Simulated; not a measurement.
**A Fermi-surface study of one free-standing Sc$_{2}$C layer cut from the bulk crystal (space group of the slab cell P-3m1)**

Input

```yaml
crystal:
  lattice:
    - [3.33283715, 0.0, 0.0]
    - [-1.66641858, 2.88632164, 0.0]
    - [0.0, 0.0, 15.4584121]
  atoms:
    - { symbol: Sc, position: [0.66666667, 0.33333333, 0.57951697] }
    - { symbol: Sc, position: [0.33333333, 0.66666667, 0.42048303] }
    - { symbol: C, position: [0.0, 0.0, 0.5] }
basis:
  ecutwfc: 420
kpoints:
  mp_grid: { grid: [24, 24, 1] }
hamiltonian:
  xc: pbe
scf:
  occupations: { method: gaussian, width: 0.05 }
output:
  forces: true
  eigenvalues: true
  eigenstates:
    nscf_kmesh: { grid: [36, 36, 1] }
    top_band: c12
    de_dk: true
    localisation: true
checkpoint:
  write: ck
  compress: false
  write_wavefunctions: false
  write_every: 100000
magnetization:
  noncollinear: true
  spin_orbit: true
```

Run with:

```sh
dft run input.yaml --threads 1 --pin off --max-ram 3072MiB --backend cpu --events-out ev --progress --plain --runs-dir out
```

Method: DFT PBE, spin-orbit coupling, plane waves, PAW; levels and slopes on a dense k mesh at the converged density. Non-magnetic. With an inversion centre and no moment every band is doubly degenerate; a pair is shown and named once. The levels come from a k mesh of 36×36×1 points. Cell and positions as given, without relaxation (largest force 0.3 eV/Å). The cell comes from a database of computed structures, not from a measurement.

### 1. The sheets

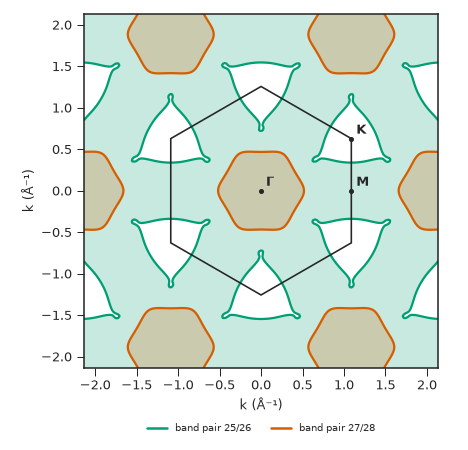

The figure shows the computed Fermi surface of this layer. Contours mark where each band crosses the level; filled states are shaded.

Question: Describe the Fermi surface sheet by sheet.

Answer: Two doubly degenerate bands cross the Fermi level.

Band pair 25/26: two hole pockets centred at K (each 9.1 % of the zone). Band pair 27/28: one electron pocket centred at Γ (18 % of the zone).

### 2. Shifting the Fermi level

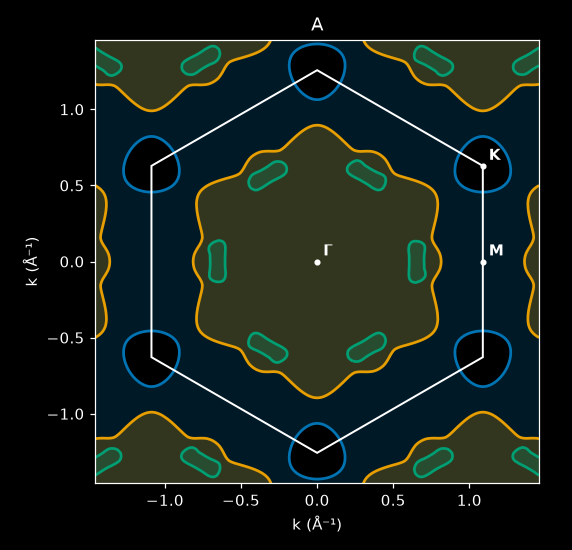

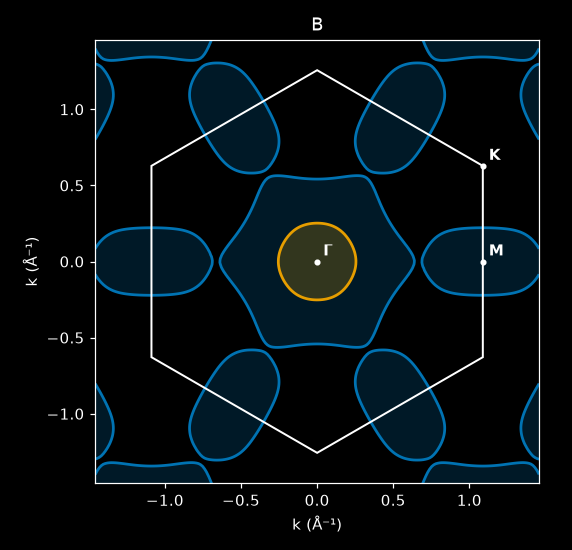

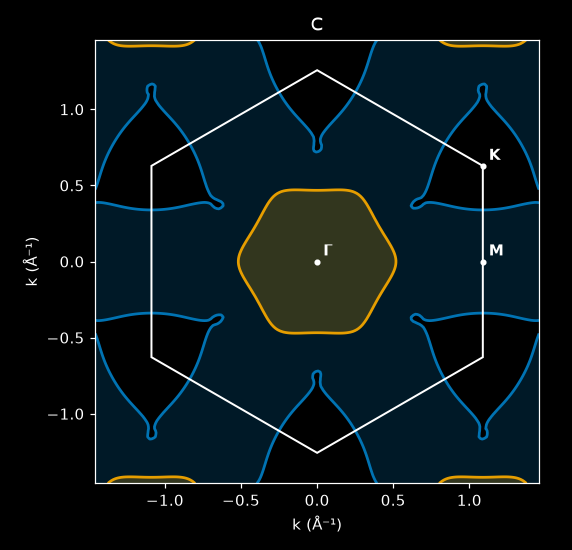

Constant-energy contours of this layer at the Fermi level, 0.25 eV below it and 0.25 eV above it, in shuffled order (rigid bands, one colour a band; states under the level are shaded).

Question: Which panel is which?

Answer: B lies 0.25 eV below, C is the Fermi surface and A lies 0.25 eV above: electron regions grow and hole regions shrink with energy.

Question: What does the calculation give for the electrons per cell that each shift takes, and for the density of states?

Answer: Lowering the level removes 0.96 electrons per primitive cell and raising it adds 1.0. The density of states goes from 6.3 through 3.5 to 4.2 states/eV.

### 3. Cuts and bands

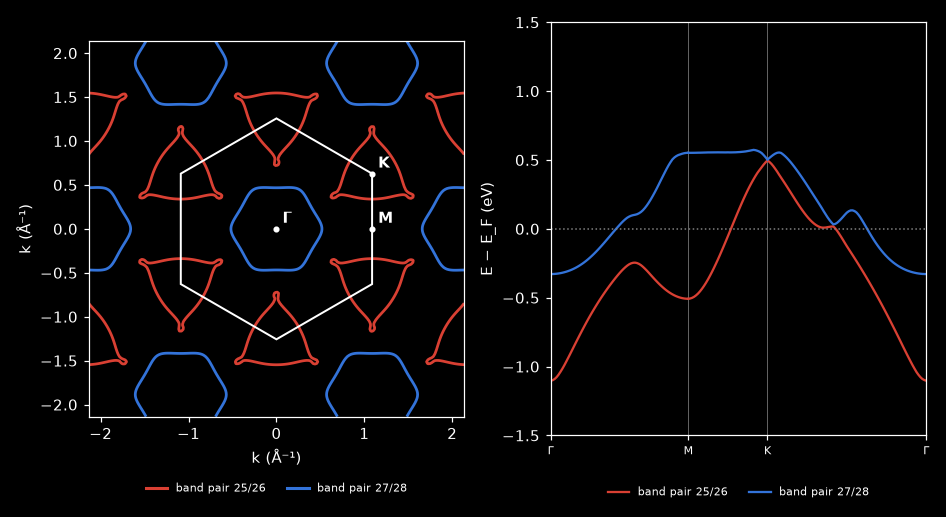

This layer: cut through the Fermi surface in the plane of the sheet, and the bands that cross the Fermi level.

Question: Give each band's level at the labelled points, in eV from the Fermi level.

Answer:
```json
{"band": "band pair 25/26", "Γ": "−1.10", "K": "+0.50", "M": "−0.51"}
{"band": "band pair 27/28", "Γ": "−0.33", "K": "+0.50", "M": "+0.55"}
```

Negative values are filled states.

Necks and pockets thinner than about two mesh steps aren't resolved, so separate pockets may in truth be joined.

Cost: 4.5 min on 1 thread of Intel(R) Xeon(R) Platinum 8259CL CPU @ 2.50GHz (Skylake/Cascade Lake), on a shared host, peak memory 0.96 GiB.
